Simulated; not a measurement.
# CaC₂: crystal structure

CaC₂, trigonal, space group R3̄m (No. 166), with a = 3.770 Å and c = 11.558 Å. Cell and atoms were relaxed with LDA.

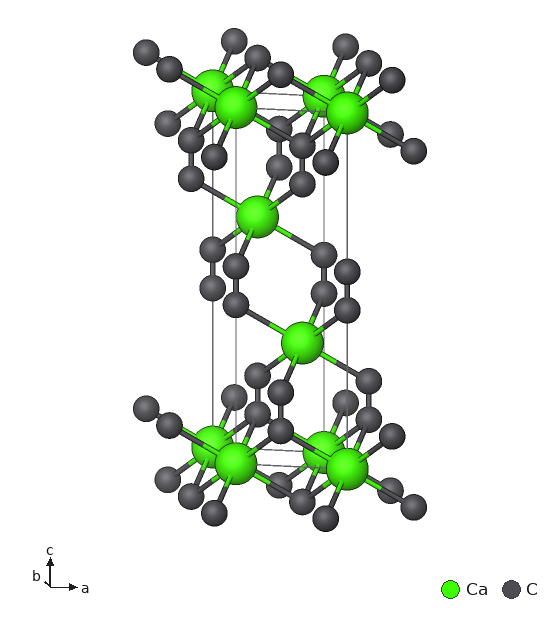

The frame is the conventional cell. Atoms beyond the cell are drawn where they complete the neighbours of those inside.

**How many C atoms surround each Ca, and how are they arranged?** Six C, at the corners of a distorted octahedron, 2.54 Å away.

**And seen from C: to which atoms is it bound?** To one C and three Ca.

Whether CaC₂ takes this structure at room conditions isn't tested here.

Run time: 3.9 s on 2 threads of Arm Neoverse V1, shared host (cell relaxation, LDA, CaC2, 3 atoms, k-mesh 9×9×9, cutoff 420 eV).
